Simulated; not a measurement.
# The substitutional impurity B_C in SiC (P6_3mc) at charge −1, part 2 of 2

One charge state (−1) of a substitutional impurity in SiC (P6_3mc), run in a cell of 108 host atoms with 1 C taken out and 1 B put in.

Plane-wave PAW DFT, r2SCAN and HSE06; relaxation and single points of a defect supercell at fixed charge in a uniform background.

So far: The starting structure; Relaxing the atoms, r2SCAN.

In doubt: a hybrid run on one k-point, which bears on gaps, levels and energies.

### 3. Relaxing the atoms, HSE06

Level of this step: plane-wave PAW DFT, HSE06; relaxation of all atoms of a supercell at fixed charge in a uniform background; PAW set soft_1.

A change of functional changes the forces, most of all where a carrier localises, so the structure is relaxed again under HSE06.

The input, qm1.hrelax/input.yaml:

```yaml
crystal:
  checkpoint: "../qm1.relax.run"
  host: checkpoint
total_charge: -1
basis:
  ecutwfc: 420
  xc_grid: 2
hamiltonian:
  xc: hse06
  pseudopotentials: { kind: paw, paw: { folder: soft_1 } }
kpoints:
  mp_grid: { grid: [1, 1, 1], shift: [0.25, 0.25, 0.25] }
scf:
  occupations: { method: fixed }
  max_iter: 80
output:
  forces: true
  charged_corrections:
    epsilon: [7.09, 7.09, 7.35]
    static_epsilon: [10.43, 10.43, 10.95]
    defect_position: [0.555556, 0.444444, 0.541529]
relax:
  f_tol: 0.03
  max_steps: 40
  escape_saddle: false
checkpoint:
  write: "../qm1.hrelax.run"
  compress: false
  write_wavefunctions: true
  write_every: 100000
```

Started as:

```
$ dft run input.yaml --threads 8 --pin off --max-ram 18841MiB --backend cpu --events-out ev --progress --plain --runs-dir out
```

Numbers of over 12 decimals in the logs are rounded to 6 here.

Log:

```text
[...]
Warning: kpoints.mp_grid.shift: disabling space-group detection — at a shift other than 0 and half a step a hybrid functional's run that is held to the crystal's symmetry can end above its lowest state, and by default nothing tells of it, so the full k-mesh [...]
crystal.checkpoint: the structure is that of <dir>, a `relax` run, at its step 6: its result, under r2scan at a charge of -1 e; 108 atoms read, 0 with a starting moment; this deck's functional is hse06; no density is read with it (checkpoint.read); [...]
exact exchange: scf.exx.singularity resolves to wigner_seitz, which cuts the screened interaction at the faces of the exchange supercell's Wigner-Seitz cell, so that each pair interacts once, at the shortest of its separations (the periodic images that this [...]
[...]
davidson cushion auto → on  (no smearing: the cushion is to keep the highest requested band from converging to the state above it; pin scf.eigensolver.cushion to override)
Crystal: 108 atoms, lattice volume = 1116.095 Å³
Basis set: ecut = 420 eV, 21747 PW (Γ), exchange–correlation on 128×128×216 points (8 copies of the dense FFT grid, shifted against one another)
Bands: 324, of which v1, the nominal top of the filled ones, is band 216 counted from 1 (215 counted from 0)
Symmetry: 1 space group operations
k-points: 1
[...]
SCF iter   1: F=—  HF=-47883.133934 eV  |F-HF|=—  |Δ(HF+E_count)|=         —  Δρ=1.36e-1  dr2=2.58e2  ethr=1.00e-1  ⟨swp⟩=6.0  Hψ=1285  notcnv=0
[...]
SCF iter  14: F=-47803.901746 eV  HF=-47803.901746 eV  |F-HF|=4.27e-8  |Δ(HF+E_count)|=   9.17e-8  Δρ=1.78e-6  dr2=7.17e-8  ethr=2.27e-10  ⟨swp⟩=6.0  Hψ=899  notcnv=0
SCF 1 converged in 14 iterations: F = -47803.901746 eV  dr2 = 7.17e-8
[...]
Exchange kernel: α = 0.2500, screened, ω = 0.2079 Å⁻¹, Wigner–Seitz truncation, v(0) = 889.3180 eV·Å³, q-mesh 1×1×1, nearest image of the exchange supercell L = 9.24 Å, pair-density grid 40×40×72, without the augmentation charges, whose exchange is taken in [...]
Frozen-core exchange: fock
[...]
SCF iter   8: F=-47838.676660 eV  HF=-47838.676679 eV  |F-HF|=1.83e-5  |Δ(HF+E_count)|=   6.12e-6  Δρ=1.44e-5  dr2=3.87e-5  ethr=8.01e-9  ⟨swp⟩=5.0  Hψ=927  notcnv=0
SCF 2 stopped early in 8 iterations: F = -47838.676660 eV  dr2 = 3.87e-5
  Residual-converged pass: ⟨swp⟩=4.0  Hψ=859  notcnv=0  max |occ|·‖R‖ = 4.5e-6 eV (tolerance 6.7e-6 eV)  dr2=3.88e-5  dr2_onsite=4.66e-8  max |Δocc| = 0.0e0
hybrid outer 1: dexx = +1.413e-1 eV, tail = 8.36e-5 eV
SCF iter   1: F=—  HF=-47838.675896 eV  |F-HF|=—  |Δ(HF+E_count)|=         —  Δρ=1.83e-5  dr2=1.30e-5  ethr=9.68e-8  ⟨swp⟩=6.0  Hψ=789  notcnv=0
[...]
SCF iter   5: F=-47838.675895 eV  HF=-47838.675895 eV  |F-HF|=2.62e-10  |Δ(HF+E_count)|=   4.94e-8  Δρ=5.83e-7  dr2=2.44e-9  ethr=6.67e-12  ⟨swp⟩=5.0  Hψ=1100  notcnv=0
SCF 3 converged in 5 iterations: F = -47838.675895 eV  dr2 = 2.44e-9
[...]
hybrid outer 2: dexx = +8.793e-7 eV, tail = 7.34e-9 eV, Δε = 8.55e-4 eV (about 1.01e-5 eV left of the loop's levels), ΔF = 3.84e-3 eV/Å (tail 1.82e-4)
relax step   1: F+E_penalty+E_count = -47838.67589462 eV  Δ(F+E_penalty+E_count) = +0.000e0 eV  max|allowed force component| = 5.756e-2 eV/Å  Δτ_max = 0.0000 Å  (27 SCF iters, accepted)
[...]
SCF iter   9: F=-47838.676264 eV  HF=-47838.676265 eV  |F-HF|=4.49e-8  |Δ(HF+E_count)|=   3.25e-7  Δρ=2.61e-6  dr2=9.14e-8  ethr=2.21e-10  ⟨swp⟩=3.0  Hψ=807  notcnv=0
SCF 4 converged in 9 iterations: F = -47838.676264 eV  dr2 = 9.14e-8
[...]
hybrid outer 1: dexx = +3.737e-4 eV, tail = 2.42e-7 eV
SCF iter   1: F=—  HF=-47838.676263 eV  |F-HF|=—  |Δ(HF+E_count)|=         —  Δρ=3.24e-6  dr2=1.21e-7  ethr=2.80e-10  ⟨swp⟩=10.0  Hψ=840  notcnv=0
SCF iter   2: F=-47838.676263 eV  HF=-47838.676263 eV  |F-HF|=2.60e-9  |Δ(HF+E_count)|=   2.80e-8  Δρ=1.15e-6  dr2=7.14e-9  ethr=2.75e-11  ⟨swp⟩=5.0  Hψ=847  notcnv=0
SCF 5 converged in 2 iterations: F = -47838.676263 eV  dr2 = 7.14e-9
[...]
relax step   2: F+E_penalty+E_count = -47838.67626270 eV  Δ(F+E_penalty+E_count) = -3.681e-4 eV  max|allowed force component| = 2.502e-2 eV/Å  Δτ_max = 0.0017 Å  (11 SCF iters, accepted)
hybrid SCF converged: 2 outer / 11 inner (+0 warm-up), last move |dexx| = 3.36e-9 eV, tail = 1.55e-8 eV
Stability not checked: this state was not tested for a lower state beside it, because the functional holds exact exchange (a hybrid, or Hartree-Fock), whose exchange loop this test does not read (fock_operator; see scf.lower_state_search)
Free energy (F): -47838.676263 eV
[...]
Internal energy: -47838.676263 eV  (E = F + TS)
E sigma→0 (E₀):  -47838.676263 eV
Fermi energy:    9.013524 eV
[...]
--- Forces (eV/Å), atoms counted from 1 ---
  atom   1  Si    -0.00033755     0.00052473     0.00256249
  atom   2  Si    -0.00105616    -0.00018910    -0.00104903
  [... 8 atoms left out ...]
  atom  11  C      0.00166670     0.00356648    -0.00271218
  [... 35 atoms left out ...]
  atom  47  C      0.00004993     0.00348635    -0.00421221
  [... 3 atoms left out ...]
  atom  51  Si    -0.00248203     0.00265767     0.02502281
  [... 1 atom left out ...]
  atom  53  Si    -0.02004477    -0.00822949    -0.00616152
  [... 5 atoms left out ...]
  atom  59  B      0.00321934    -0.00182289    -0.00529785
  [... 11 atoms left out ...]
  atom  71  C      0.00469532    -0.00357957    -0.00441414
  [... 17 atoms left out ...]
  atom  89  Si     0.01420060    -0.00853272    -0.00708263
  [... 5 atoms left out ...]
  atom  95  C     -0.00349879    -0.00001703    -0.00297440
  [... 5 atoms left out ...]
  atom 101  Si    -0.00223928     0.02091374    -0.00672643
  [... 5 atoms left out ...]
  atom 107  C     -0.00308033    -0.00300594    -0.00160533
  [... 1 atom left out ...]
  max |Σ_I F_I| component: 2.98e-5 eV/Å
[...]
--- Band table (eV) ---
[...]
guard bands above this table: 30 of the run's 324 bands. The solve was not asked for them (output.publish_guard_bands: true or output.eigenvalues: true publishes all)
--- Relaxed structure (2 steps of the walk, 2 accepted, 0 SCFs on fresh bases) ---
  F+E_penalty+E_count = -47838.67626270 eV   max|allowed force component| = 2.502e-2 eV/Å
  atoms:
    - { symbol: Si, position: [0.111837, 0.221755, 0.832559] }
    - { symbol: Si, position: [0.221613, 0.111567, 0.332835] }
    [... 8 atoms left out ...]
    - { symbol: C, position: [0.219951, 0.109378, 0.541348] }
    [... 35 atoms left out ...]
    - { symbol: C, position: [0.555694, 0.109093, 0.541344] }
    [... 3 atoms left out ...]
    - { symbol: Si, position: [0.555617, 0.444220, 0.667873] }
    [... 1 atom left out ...]
    - { symbol: Si, position: [0.331300, 0.332856, 0.499317] }
    [... 5 atoms left out ...]
    - { symbol: B, position: [0.555572, 0.444466, 0.541599] }
    [... 11 atoms left out ...]
    - { symbol: C, position: [0.555772, 0.780225, 0.541403] }
    [... 17 atoms left out ...]
    - { symbol: Si, position: [0.667456, 0.332511, 0.499273] }
    [... 5 atoms left out ...]
    - { symbol: C, position: [0.890894, 0.444298, 0.541348] }
    [... 5 atoms left out ...]
    - { symbol: Si, position: [0.667135, 0.668700, 0.499300] }
    [... 5 atoms left out ...]
    - { symbol: C, position: [0.890625, 0.780062, 0.541343] }
    [... 1 atom left out ...]
```

The job ended after 7.1 min (8 threads of Arm Neoverse V1, shared host; peak memory 3.5 GiB; 55 min of CPU time).

No atom moved by 0.005 Å in the relaxation.

The largest force component ends at 0.0250 eV/Å, within the tolerance of 0.03 eV/Å. The energy fell by 0.00 eV.

Neighbours of B59 at the end:

```tsv
atom	distance (Å)
Si89	1.901
Si101	1.904
Si53	1.904
Si51	1.908
C107	3.097
C11	3.097
C95	3.098
C47	3.098
C71	3.100
C23	3.100
C57	3.109
C93	3.113
C92	3.113
C45	3.114
C104	3.121
C56	3.121
```

### 4. Single point on the relaxed structure

This run also reports how far each state near the gap is spread.

The input, qm1.hybq/input.yaml:

```yaml
crystal:
  checkpoint: "../qm1.hrelax.run"
  host: checkpoint
total_charge: -1
basis:
  ecutwfc: 420
  xc_grid: 2
hamiltonian:
  xc: hse06
  pseudopotentials: { kind: paw, paw: { folder: soft_1 } }
kpoints:
  mp_grid: { grid: [1, 1, 1], shift: [0.25, 0.25, 0.25] }
scf:
  occupations: { method: fixed }
  max_iter: 80
output:
  forces: true
  charged_corrections:
    epsilon: [7.09, 7.09, 7.35]
    static_epsilon: [10.43, 10.43, 10.95]
    defect_position: [0.555556, 0.444444, 0.541529]
  eigenvalues: true
  eigenstates: { localisation: true }
  populations: true
checkpoint:
  read: "../qm1.hrelax.run"
  write: "../qm1.hybq.run"
  compress: false
  write_wavefunctions: false
  write_every: 100000
```

Log:

```text
[...]
Crystal: 108 atoms, lattice volume = 1116.095 Å³
Basis set: ecut = 420 eV, 21747 PW (Γ), exchange–correlation on 128×128×216 points (8 copies of the dense FFT grid, shifted against one another)
Bands: 324, of which v1, the nominal top of the filled ones, is band 216 counted from 1 (215 counted from 0)
Symmetry: 1 space group operations
k-points: 1
[...]
Stability of the state it starts from, as read at its close in the unpolarized treatment: not read, because the functional holds exact exchange (a hybrid, or Hartree-Fock), whose exchange loop this test does not read (fock_operator)
[...]
Frozen-core exchange: fock
[...]
SCF iter   2: F=-47838.676263 eV  HF=-47838.676263 eV  |F-HF|=1.67e-9  |Δ(HF+E_count)|=   1.78e-9  Δρ=5.89e-7  dr2=2.76e-9  ethr=2.01e-12 (applied; sched 1.80e-12)  ⟨swp⟩=3.0  Hψ=816  notcnv=0
SCF 1 converged in 2 iterations: F = -47838.676263 eV  dr2 = 2.76e-9
[...]
atom  95  C     -0.00351043    -0.00001511    -0.00294567
  [... 5 atoms left out ...]
  atom 101  Si    -0.00223586     0.02089780    -0.00672620
[...]
atom 107  C     -0.00308095    -0.00302717    -0.00157782
  [... 1 atom left out ...]
  max |Σ_I F_I| component: 2.58e-5 eV/Å
[...]
F Makov-Payne    = n/a  (the rows are of the electrons' constant alone; dft place-levels tells what screens the charge)
[...]
--- Band table (eV) ---
[...]
--- Löwdin populations: 108 sites ---
  site symbol       q [e]
     0     Si      2.9655
     1     Si      2.9627
[...]
10      C      4.9561
[...]
46      C      4.9558
[...]
50     Si      3.0657
  [... 1 atom left out ...]
    52     Si      3.0608
[...]
58      B      4.1047
[...]
70      C      4.9554
  [... 17 atoms left out ...]
    88     Si      3.0625
  [... 5 atoms left out ...]
    94      C      4.9559
  [... 5 atoms left out ...]
   100     Si      3.0608
  [... 5 atoms left out ...]
   106      C      4.9561
  [... 1 atom left out ...]
  spilling = 0.009964 (of n_electrons = 432.000000)
[key lines of the parts left out:]
Free energy (F): -47838.676263 eV
Fermi energy:    9.013519 eV
```

Wall time 2.5 min (8 threads); peak memory 3.8 GiB; 19 min of CPU time.

From eigenstates.tsv, first k-point; energies on the run's zero. The participation number counts the atoms that a state is spread over, of 108; bands count from 0.

```tsv
spin	band	energy (eV)	occupation	participation	largest share on	share
both	210	8.233	2.00	73.8	C71	0.03
both	211	8.331	2.00	71.5	C81	0.03
both	212	8.452	2.00	71.8	C35	0.03
both	213	8.703	2.00	17.4	B59	0.19
both	214	8.940	2.00	15.4	B59	0.20
both	215	9.014	2.00	13.4	B59	0.21
both	216	12.264	0.00	80.4	Si4	0.02
both	217	12.290	0.00	84.4	Si76	0.02
both	218	12.602	0.00	85.8	Si75	0.02
both	219	12.635	0.00	78.4	Si27	0.03
both	220	12.847	0.00	100.6	Si76	0.01
```

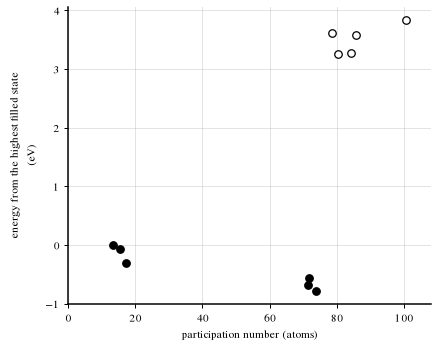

States next to the filling edge at the first k-point: energy against spread. Filled marks are occupied, open marks empty.

Under HSE06 at one point at (¼, ¼, ¼), the highest filled state is spread over 13 of 108 atoms, and the lowest empty one, 3.25 eV above it, is spread over 80 of 108 atoms.

Löwdin populations of the atoms near the centre, and their excess over far atoms of the same element, which can also hold differences between inequivalent host sites (the log counts sites from 0):

```tsv
atom	distance from the centre (Å)	electrons	excess
B59	0.00	4.105	-
Si89	1.90	3.062	0.089
Si53	1.90	3.061	0.087
Si101	1.90	3.061	0.087
Si51	1.91	3.066	0.092
C11	3.10	4.956	-0.003
C107	3.10	4.956	-0.003
C95	3.10	4.956	-0.003
```

### 5. Outcome

| Property | Result |
| --- | --- |
| charge | −1 |
| total moment | none, the run has no spin polarisation |
| energy gained in the first finished relaxation of this state as set up | 3.36 eV, from the randomly displaced start |
| largest displacement from the ideal sites (HSE06) | 0.04 Å, counted against the far atoms |
| neighbours of B59 (HSE06) | Si 1.90, Si 1.90, Si 1.90, Si 1.91, C 3.10, C 3.10, C 3.10, C 3.10, C 3.10, C 3.10, C 3.11, C 3.11, C 3.11, C 3.11 Å |
| move of B59 off its site | 0.00 Å |
| highest filled state at the first k-point | spread over 13 of 108 atoms |
| lowest empty state at the first k-point | 3.25 eV above it, spread over 80 of 108 atoms |

In words: At charge −1 the cell relaxes by 3.36 eV from its start (a figure that depends in part on that start) in its first finished relaxation; after the last one (HSE06) atoms stand up to 0.04 Å from the ideal sites; at the first k-point the highest filled state is spread over 13 of 108 atoms and the lowest empty one lies 3.25 eV above it. The energy fell by 3.360 eV from the randomly displaced start; against the sites as typed, C45 ends farthest off, by 0.03 Å. What this leaves open: one k-point off the zone centre stands for the whole zone.

[Logs are printed without paths, hosts, clocks, repeated set-up lines and the standing remarks that a program may print on its own settings, such as how far it seeks lower states.]

[Hosts, paths, dates, database ids (printed as entryN), source tags and the programs' standing remarks are cut or masked in the printed files.]

[A defect's name tells the site on which it was built; relaxed atoms can leave that site.]

[For some hosts the program warned that the k-mesh of the response run may be too coarse for force constants and the static dielectric constant; such warnings are not shown here.]
